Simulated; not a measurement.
# Angle-resolved view of monolayer TbCl, part 4 of 4

Aim: the bands that angle-resolved photoemission would see on monolayer TbCl, and the vacuum level. Spin–orbit coupling is left out of the bands unless a step names it.

DFT, LDA+U, plane-wave PAW, default files, scalar-relativistic.

So far. Step 2 (The crystal that the slab is cut from): This run is spin-polarised, with a net moment of 13.62 μB a cell. At the Fermi level the DOS is 2.23 states/eV a cell, and on the broadened curves Tb 5d holds 74 % of the total there.

In doubt: a part-filled 4f shell, where there is one, can sit in one of many states, so energies may not be the lowest and differences between runs may mislead; derivatives with an open 4f shell can jump between states, which bears on forces and vibrations.

**4. Layer-resolved bands, DOS and potential (continued)**

Window up to 0.0 eV. Shell moments, by row:

```
element  shell  occupied states an atom  centre of occupied part (eV)  rms width of occupied part (eV)  centre up to the window's top (eV)  rms width up to the window's top (eV)
     Cl     3s                    1.782                        -16.36                            2.365                              -16.36                                   2.39
     Cl     3p                    5.279                        -5.267                            1.695                              -5.254                                  1.713
     Tb     6s                    0.585                        -5.405                            6.006                              -5.264                                  5.991
     Tb     5p                    5.841                         -22.9                            1.031                               -22.9                                  1.031
     Tb    6p*                   0.2421                        -6.845                            6.064                              -6.655                                  6.086
     Tb     5d                    2.276                        -3.942                            5.309                              -3.723                                  5.242
     Tb     4f                    8.005                        -8.364                            1.575                              -8.356                                  1.596
```

Recipe: projected DOS times atomic cross section and asymmetry factor (unpolarised light, 45° from the beam), occupied states only, Fermi edge at 77 K, a Lorentzian width of 0.2 eV growing by 0.08 eV per eV of binding energy, and a resolution of 0.1 eV. Each atom is damped by exp[−depth/(λ cos θ)], θ = 0° from the normal, λ from the universal curve. Curves are cut 10 eV under the photon energy, above any shell that the free atom's threshold puts out of reach, or at the lower edge of the window: 11.2 eV at 21.2 eV, 26.1 eV at 100 eV, 26.1 eV at 1486.7 eV and 26.1 eV at 8047.8 eV. A star in tables and legends marks shells that hold the states left over by the projection (0.5 % of the filled ones), a stand-in for orbitals that the files don't project on. Matrix elements of the solid and inelastic losses aren't modelled, nor non-dipole terms, which matter above 3 keV.

How the area divides among the shells (%):

```
shell  21.2 eV  100 eV  1486.7 eV  8047.8 eV
Cl 3s      0.0     2.9        5.0        7.9
Cl 3p     66.7    10.8        5.2        2.0
Tb 5p      0.0     4.7       24.2       77.9
Tb 5d     27.4     0.4        3.1        3.0
Tb 4f      5.8    81.2       62.3        8.2
```

Cross sections used, in Mb an electron:

```
shell  21.2 eV  100 eV  1486.7 eV  8047.8 eV
Cl 3s        -    0.13     0.0012     2.0e-5
Cl 3p      2.7    0.15     3.8e-4     1.4e-6
Tb 5p        -   0.059     0.0018     5.9e-5
Tb 5d      2.5   0.015     5.4e-4     5.0e-6
Tb 4f     0.16    0.72     0.0030     3.8e-6
```

Regions along c: top from 12.1 to 17.6 Å, middle from 9.2 to 12.1 Å. The top region's edge passes close to a layer, so the weights are only a guide.

States with weight above 0.08 nearest the zero at K of the zone, within the window kept, -6.2 to 0.3 eV (levels that the program groups as degenerate share a row):

```
E (eV)  weight, total  weight, top  weight, middle  spin
 -5.16           1.00         0.46            0.08    up
 -5.11           1.00         0.46            0.07    up
 -5.07           1.00         0.46            0.09  down
 -5.04           1.00         0.46            0.08  down
 -4.49           1.00         0.15            0.67  down
 -4.48           1.00         0.14            0.69  down
 -1.10           1.00         0.12            0.76    up
 -0.89           1.00         0.14            0.72    up
 -0.86           1.00         0.14            0.72    up
 -0.29           1.00         0.11            0.78  down
```

States with weight above 0.08 nearest the zero at Γ of the zone, within the window kept, -6.2 to 0.3 eV (levels that the program groups as degenerate share a row):

```
E (eV)  weight, total  weight, top  weight, middle  spin
 -4.69           1.00         0.48            0.04  down
 -4.67           1.00         0.47            0.06    up
 -4.66           1.00         0.47            0.06    up
 -4.65           1.00         0.48            0.03  down
 -4.48           1.00         0.17            0.64  down
 -4.44           1.00         0.21            0.55  down
 -2.38           1.00         0.18            0.64    up
 -1.62           1.00         0.16            0.68  down
 -0.81           1.00         0.22            0.55    up
 -0.04           1.00         0.18            0.62  down
```

States with weight above 0.08 nearest the zero at M of the zone, within the window kept, -6.2 to 0.3 eV (levels that the program groups as degenerate share a row):

```
E (eV)  weight, total  weight, top  weight, middle  spin
 -4.99           1.00         0.49            0.06    up
 -4.98           1.00         0.83            0.12  down
 -4.92           1.00         0.46            0.04    up
 -4.43           1.00         0.33            0.61  down
 -4.38           1.00         0.05            0.59  down
 -1.23           1.00         0.19            0.62    up
 -0.91           1.00         0.13            0.72    up
 -0.85           1.00         0.14            0.72    up
 -0.53           1.00         0.17            0.65  down
  0.22           1.00         0.13            0.73  down
```

The largest force component on a free atom is 0.061 eV/Å. The relaxation held a dispersion term that this run leaves out, so the two needn't agree; the term doesn't enter the levels. At the Fermi level the DOS is 2.16 states/eV a cell, and on the broadened curves Tb 5d holds 75 % of the total there.

**5. Maps in the surface zone**

Analysers record intensity over the zone at fixed energy, so the same weights are taken on a square grid of wave vectors.

input.yaml reads:

```yaml
crystal:
  lattice:
    - [3.7700199867, -3.0e-10, 0.0]
    - [-1.8850099931, 3.2649330814, 0.0]
    - [0.0, 0.0, 21.2916793481]
  atoms:
    - { symbol: Cl, position: [0.3333333333, 0.6666666667, 0.6399559092] }
    - { symbol: Tb, position: [0.0, 0.0, 0.562715096], spin: 6.0 }
    - { symbol: Tb, position: [0.6666666667, 0.3333333333, 0.4372799165], spin: 6.0 }
    - { symbol: Cl, position: [0.3333333333, 0.6666666667, 0.3600490782] }
magnetization:
  spin_polarized: true
kpoints:
  mp_grid: { grid: [12, 12, 1] }
scf:
  occupations: { method: fermi_dirac, width: 0.05 }
  n_extra_bands: 8
hamiltonian:
  xc: lda
  pseudopotentials: { kind: paw }
  hubbard: [{ species: Tb, l: f, u_eff: 6 }]
output:
  forces: true
  write_potential: true
  volumetric_format: []
  eigenstates:
    kpoints:
      - [0.2841793, -0.2620085, 0.0]
      - [0.3736569, -0.3067473, 0.0]
      - [0.4631345, -0.3514861, 0.0]
      - [-0.4473879, -0.3962249, 0.0]
      - [-0.3579103, -0.4409637, 0.0]
      - [-0.2684327, -0.4857025, 0.0]
      # [... 74 more points ...]
      - [-0.0894776, 0.0447388, 0.0]
      - [0.0, 0.0, 0.0]
    e_range: [-3.0, 1.5]
    unfold:
      supercell_matrix: [[1, 0, 0], [0, 1, 0], [0, 0, 1]]
      layers:
        axis: 3
        edges: [0.172182, 0.430619, 0.569386, 0.570573, 0.827823]
```

The run is started by

```sh
$ dft run input.yaml --threads 4 --pin off --max-ram 12288MiB --backend cpu --events-out ev --progress --plain --runs-dir out
```

Numbers of over 12 decimals in the logs are rounded to 6 here.

Output:

```text
[...]
Crystal: 4 atoms, lattice volume = 262.076 Å³
Basis set: ecut = 420 eV, 5147 PW (Γ)
Bands: 40, of which v1, the nominal top of the filled ones, is band 26 counted from 1 (25 counted from 0)
Symmetry: 12 space group operations
[...]
k-points: 19 of 144
[...]
SCF iter   1: F=—  HF=-21559.032532 eV  |F-HF|=—  |Δ(HF+E_count)|=         —  Δρ=4.12e-2 (↑1.29e-2 ↓4.12e-2)  dr2=4.63e0  dr2_m=1.27e0  M=13.341 μB ∫|m|=13.342 μB  β_m=0.30  ethr=3.10e-3  ⟨swp⟩=6.6  Hψ=6503  notcnv=0  defer=49
[...]
SCF iter   7: F=—  HF=-21560.059397 eV  |F-HF|=—  |Δ(HF+E_count)|=   6.63e-5  Δρ=4.44e-5 (↑4.44e-5 ↓3.98e-5)  dr2=1.78e-5  dr2_m=2.51e-7  M=13.730 μB ∫|m|=13.762 μB  β_m=0.86  ethr=8.14e-7  ⟨swp⟩=2.1  Hψ=2390  notcnv=0
Bands: 34, of which v1, the nominal top of the filled ones, is band 26 counted from 1 (25 counted from 0)
Symmetry: 2 space group operations
k-points: 43 of 144 (time reversal used)
[...]
SCF iter   1: F=—  HF=-21560.069182 eV  |F-HF|=—  |Δ(HF+E_count)|=         —  Δρ=1.14e-2 (↑7.32e-5 ↓1.14e-2)  dr2=5.39e-2  dr2_m=7.83e-2  M=13.726 μB ∫|m|=13.756 μB  ethr=1.92e-6  ⟨swp⟩=9.9  Hψ=20313  notcnv=0
[...]
SCF iter  10: F=-21560.079800 eV  HF=-21560.079800 eV  |F-HF|=3.10e-9  |Δ(HF+E_count)|=   4.21e-9  Δρ=6.52e-7 (↑2.25e-7 ↓6.52e-7)  dr2=2.46e-10  dr2_m=3.96e-10  M=13.726 μB ∫|m|=13.762 μB  ethr=1.08e-12  ⟨swp⟩=6.4  Hψ=18589  notcnv=0
SCF 1 converged in 10 iterations: F = -21560.079800 eV  dr2 = 2.46e-10
[...]
SCF converged after 17 iterations (7 of them in the search for the orbital order of the open f shells)
[...]
Magnetization: 13.7260 μB (32.8630 up, 19.1370 down)
Absolute magnetization: 13.7620 μB (∫|ρ↑−ρ↓|, with the PAW one-centre terms)
[...]
Per-site moments (μB) at R_I (Å): [(0.00244625, 1.125301), (6.238181, 1.125301), (6.238181, 1.125301), (0.00244625, 1.125301)]
Free energy (F): -21560.079800 eV
[...]
Internal energy: -21560.062145 eV  (E = F + TS)
E sigma→0 (E₀):  -21560.070973 eV
Entropy (-TS):   -0.017655 eV (-4.414 meV/atom)
Fermi energy:    1.428008 eV
[...]
--- Forces (eV/Å), atoms counted from 1 ---
  atom   1  Cl    -0.00246403    -0.01439307     0.06125237
  atom   2  Tb     0.00246618     0.03234292     0.03413197
  atom   3  Tb     0.00246618    -0.03234292    -0.03413197
  atom   4  Cl    -0.00246403     0.01439307    -0.06125237
  max |Σ_I F_I| component: 4.29e-6 eV/Å
--- Band table (eV; the first three rows and the last of 86) ---
  k-point 0 ↑: bands = [... 22 lower, -6.6227, -6.6205, -4.6537, -4.3641, -3.3082, -3.2961, -3.2391, -3.2281, ... 4 higher]
  k-point 1 ↑: bands = [... 22 lower, -6.6263, -6.6217, -4.5798, -4.3117, -3.4319, -3.4087, -3.3112, -3.2418, ... 4 higher]
  k-point 2 ↑: bands = [... 22 lower, -6.6340, -6.6266, -4.3905, -4.1838, -3.8112, -3.7035, -3.3534, -3.2843, ... 4 higher]
  k-point 42 ↓: bands = [... 22 lower, 2.7826, 2.7903, 2.8108, 2.8496, 2.8596, 3.0305, 3.0306, 3.0833, ... 4 higher]
Occupation matrices written to <dir>
```

The job ended after 88 s (4 threads of Arm Neoverse V1, shared host; peak memory 1.4 GiB).

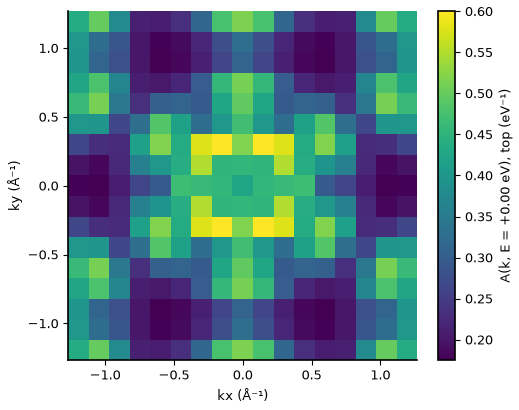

A(k, E = +0.00 eV), top over kx and ky. Zero: Fermi level; centre [0, 0, 0]; axes [1, 0, 0], [0, 1, 0].

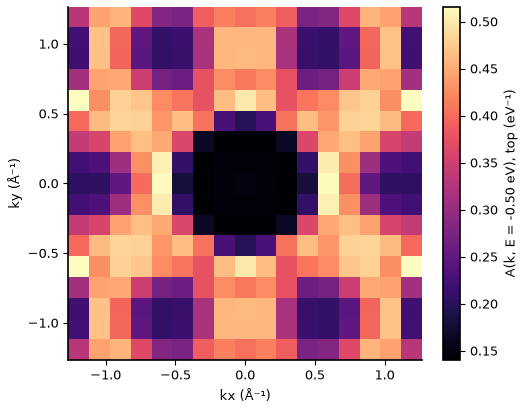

A(k, E = -0.50 eV), top over kx and ky. Zero: Fermi level; centre [0, 0, 0]; axes [1, 0, 0], [0, 1, 0].

Levels are drawn here with a half width of 0.15 eV, so heights of A(k,E) don't compare between steps with other widths.

In the map at +0.00 eV the intensity peaks 0.33 Å⁻¹ from the map's centre (the map runs past the first zone), and 96 % of the points pass 30 % of that peak; the grid step of 0.15 Å⁻¹ is coarse against sharp contours.

**6. Summary of results**

```json
{
  "work function": "4.36 eV",
  "Tb 5d centre of the filled part above −10 eV, from the plotted curve, layer 3": "-2.25 eV"
}
```

**Reading.** The Fermi level of monolayer TbCl lies 4.36 eV below the vacuum. At 21.2 eV the valence spectrum has its highest listed peaks within 10.8 eV at 0.9 eV (Tb 5d) and 5.2 eV (Cl 3p). At 1486.7 eV the valence spectrum has its highest listed peaks within 13 eV at 4.5 eV (Tb 4f) and 9.1 eV (Tb 4f). The shell named is the one with most of the intensity, cross sections included, not always the one with most states there. The state is magnetic, reached from one typed start. The structure comes from a computed Materials Project entry, not from a measurement. The in-plane lattice is the parent's, not this functional's own. Band theory can't give the multiplets or the screened and unscreened peaks that open f shells show in photoemission, so the f part is a rough guide. Small or evenly spaced maxima in the DOS and spectra can be ripples of the k-mesh. Spin–orbit coupling is left out, which matters for the heavy atoms here.

[Logs are printed without paths, hosts, clocks, repeated set-up lines and the standing remarks that a program may print on its own settings, such as how far it seeks lower states.]

[Hosts, paths, dates, database ids (printed as entryN), source tags and the programs' standing remarks are cut or masked in the printed files.]

[Maps of the electrostatic potential energy from the program leave out the sawtooth potential of an applied field or a dipole correction, so their vacuum need not be flat; work functions include it.]
